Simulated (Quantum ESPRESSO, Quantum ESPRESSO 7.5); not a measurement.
# V(110) under a row of overlayers

Wanted: work-function changes of V(110) along a row of adsorbates.

Main program and level: Quantum ESPRESSO 7.5; plane-wave DFT, PBEsol, GBRV ultrasoft pseudopotentials (geometry by pw.x at PBE, GBRV ultrasoft).

Experimental background.

For V (polycrystalline sample, no single face), “Anisotropic work function of elemental crystals” (2019, arxiv:1902.07811) quotes earlier work: work function, loosely compared (polycrystalline sample, no single face) 4.3 eV.

### 1. The starting structure

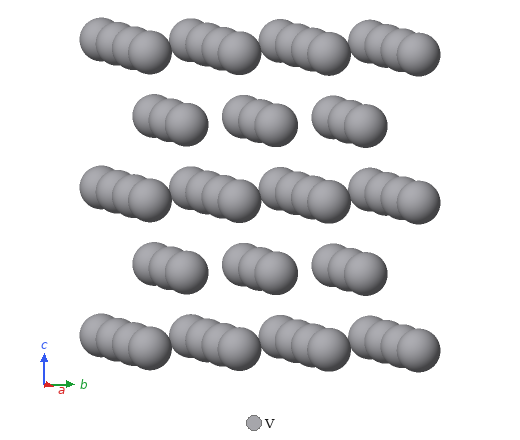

The starting structure, seen from the side, with the c axis up (vanadium grey). 3×3×1 cells are drawn. Some periodic images of atoms are drawn too.

The cell holds 5 atoms: 5 V. Its edges and angles: a = 2.615 Å, b = 2.615 Å, c = 24.542 Å, α = 90.0°, β = 90.0°, γ = 70.5°. It derives from V. Vacuum lies along c.

This is the clean slab. Each overlayer is one atom a surface cell, set on the top site and held there by symmetry.

This run has no spin polarisation, although V can carry a moment. A spin-polarised state was not tried and may lie lower.

### 2. Relaxation with pw.x, clean face, with nosym = False

A first try, with the settings that serve most slabs.

clean.relax.try.in reads:

```
&control
  prefix = 'clean.relax'
  outdir = './out'
  pseudo_dir = './pseudo'
  nstep = 40
  forc_conv_thr = 0.001
  calculation = 'relax'
/
&system
  ibrav = 0
  nat = 5
  ntyp = 1
  ecutwfc = 40
  ecutrho = 200
  occupations = 'smearing'
  smearing = 'mv'
  degauss = 0.02
/
&electrons
  conv_thr = 1e-07
  mixing_beta = 0.4
  electron_maxstep = 120
  mixing_mode = 'local-TF'
/
&ions
/
ATOMIC_SPECIES
  V   50.9415  v_pbe_v1.4.uspp.F.UPF
CELL_PARAMETERS angstrom
  2.13546247918337 -1.51000000000000 0.00000000000000
  2.13546247918337 1.51000000000000 0.00000000000000
  0.00000000000000 0.00000000000000 24.54184991673349
ATOMIC_POSITIONS crystal
  V   0.000000000000 0.000000000000 0.325973796887 0 0 0
  V   0.500000000000 0.500000000000 0.412986898444 0 0 0
  V   0.000000000000 0.000000000000 0.500000000000 0 0 0
  V   0.500000000000 0.500000000000 0.587013101556
  V   0.000000000000 0.000000000000 0.674026203113
K_POINTS automatic
  12 12 1 0 0 0
```

On the command line:

```console
$ OMP_NUM_THREADS=1 mpirun -n 4 pw.x -nk 4 -in clean.relax.try.in > clean.relax.try.out
```

What it wrote:

```text
Program PWSCF v.7.5 starts
[citation notice left out]

     Parallel version (MPI & OpenMP), running on       4 processor cores
     Number of MPI processes:                 4
     Threads/MPI process:                     1

     MPI processes distributed on     1 nodes
[...]
Current dimensions of program PWSCF are:
     Max number of different atomic species (ntypx) = 10
     Max number of k-points (npk) =  40000
     Max angular momentum in pseudopotentials (lmaxx) =  4
     Message from routine setup:
     using ibrav=0 with symmetry is DISCOURAGED, use correct ibrav instead

     K-points division:     npool     =       4
     Subspace diagonalization in iterative solution of the eigenvalue problem:
     a serial algorithm will be used

     G-vector sticks info
     --------------------
     sticks:   dense  smooth     PW     G-vecs:    dense   smooth      PW
     Sum         367     283     99                50951    36277    7155

     Using Slab Decomposition

     bravais-lattice index     =            0
     lattice parameter (alat)  =       4.9424  a.u.
     unit-cell volume          =    1068.0775 (a.u.)^3
     number of atoms/cell      =            5
     number of atomic types    =            1
     number of electrons       =        65.00
     number of Kohn-Sham states=           40
     kinetic-energy cutoff     =      40.0000  Ry
     charge density cutoff     =     200.0000  Ry
     scf convergence threshold =      1.0E-07
     mixing beta               =       0.4000
     number of iterations used =            8  local-TF  mixing
     energy convergence thresh.=      1.0E-04
     force convergence thresh. =      1.0E-03
     Exchange-correlation=  SLA  PW   PBX  PBC
                           (   1   4   3   4   0   0   0)
     nstep                     =           40

[...]
PseudoPot. # 1 for V  read from file:
     ./pseudo/v_pbe_v1.4.uspp.F.UPF
     Pseudo is Ultrasoft + core correction, Zval = 13.0
     Generated by new atomic code, or converted to UPF format
     Using radial grid of  853 points,  6 beta functions with:
                l(1) =   0
                l(2) =   0
                l(3) =   1
                l(4) =   1
                l(5) =   2
                l(6) =   2
     Q(r) pseudized with  8 coefficients,  rinner =    1.100   1.100   1.100
                                                       1.100   1.100

     atomic species   valence    mass     pseudopotential
     V                13.00    50.94150     V ( 1.00)

      8 Sym. Ops., with inversion, found

   Cartesian axes

     site n.     atom                  positions (alat units)
         1        V      tau(   1) = (   0.0000000   0.0000000   3.0588094  )
[...]
negative rho (up, down):  8.059E-03 0.000E+00

[...]
total energy              =    -725.24780065 Ry
     estimated scf accuracy    <       0.69166372 Ry

[...]
iteration # 20     ecut=    40.00 Ry     beta= 0.40
[...]
negative rho (up, down):  8.940E-03 0.000E+00

[...]
total energy              =    -725.21957908 Ry
     estimated scf accuracy    <       0.00000021 Ry

     iteration # 21     ecut=    40.00 Ry     beta= 0.40
[...]
negative rho (up, down):  8.942E-03 0.000E+00

[...]
End of self-consistent calculation

          k = 0.0000 0.0000 0.0000 (  4497 PWs)   bands (ev):

   -59.3589 -59.3571 -59.2379 -59.1906 -59.1123 -33.4558 -33.3795 -33.1624
   -32.9249 -32.9212 -32.9153 -32.7969 -32.7399 -32.7399 -32.7144 -32.7002
   -32.6445 -32.6444 -32.6246 -32.5835  -1.7531  -0.9946   0.0909   0.9959
     1.3550   3.4644   3.6579   4.0180   4.2031   4.2043   4.4085   4.6545
     4.7614   4.8245   4.9555   5.0769   5.6053   5.6754   6.4382   6.4453

[...]
the Fermi energy is     4.5103 ev

!    total energy              =    -725.21957909 Ry
     estimated scf accuracy    <          4.9E-09 Ry
     smearing contrib. (-TS)   =       0.00214441 Ry
     internal energy E=F+TS    =    -725.22172350 Ry

     The total energy is F=E-TS. E is the sum of the following terms:
     one-electron contribution =   -6044.52065913 Ry
     hartree contribution      =    3023.96751899 Ry
     xc contribution           =     -97.91642430 Ry
     ewald contribution        =    2393.24784094 Ry

     convergence has been achieved in  21 iterations

     negative rho (up, down):  8.942E-03 0.000E+00

     Forces acting on atoms (cartesian axes, Ry/au):

     atom    1 type  1   force =     0.00000000    0.00000000    0.02292429
     atom    2 type  1   force =     0.00000000    0.00000000   -0.01305395
     atom    3 type  1   force =     0.00000000    0.00000000    0.00000000
     atom    4 type  1   force =     0.00000000    0.00000000    0.01305395
     atom    5 type  1   force =     0.00000000    0.00000000   -0.02292429

     Total force =     0.026380     Total SCF correction =     0.000218

     BFGS Geometry Optimization
     Energy error            =      8.6E-04 Ry
     Gradient error          =      2.3E-02 Ry/Bohr

     number of scf cycles    =   1
     number of bfgs steps    =   0

     energy             new  =    -725.2195790862 Ry

     new trust radius        =       0.0229242861 bohr
     new conv_thr            =       0.0000001000 Ry

ATOMIC_POSITIONS (crystal)
V                0.0000000000        0.0000000000        0.3259737969    0   0   0
V                0.5000000000        0.5000000000        0.4129868984    0   0   0
V                0.0000000000        0.0000000000        0.5000000000    0   0   0
V                0.5000000000        0.5000000000        0.5872945739
V                0.0000000000        0.0000000000        0.6735319042

 %%%%%%%%%%%%%%%%%%%%%%%%%%%%%%%%%%%%%%%%%%%%%%%%%%%%%%%%%%%%%%%%%%%%%%%%%%%%%%
     Error in routine checkallsym (1):
     some of the original symmetry operations not satisfied
 %%%%%%%%%%%%%%%%%%%%%%%%%%%%%%%%%%%%%%%%%%%%%%%%%%%%%%%%%%%%%%%%%%%%%%%%%%%%%%

     stopping ...
[the rest left out]
```

It took 48 s on 4 MPI ranks of Arm Neoverse V2, shared host; peak memory 0.47 GiB.

This try failed: “checkallsym (1): some of the original symmetry operations not satisfied”.

The message: “checkallsym (1): some of the original symmetry operations not satisfied”. The slab starts symmetric, and holding atoms on one side alone breaks that symmetry at the first step; without symmetry the check falls away, at the price of more k points.

(Part 1 of 9 ends here.)

[Logs are printed without paths, hosts, clocks, repeated set-up lines and the standing remarks that a program may print on its own settings, such as how far it seeks lower states.]

[Hosts, paths, dates, database ids (printed as entryN), source tags and the programs' standing remarks are cut or masked in the printed files.]

[Maps of the electrostatic potential energy from the unnamed code leave out the sawtooth potential of an applied field or a dipole correction, so their vacuum need not be flat; planar profiles and work functions include it.]
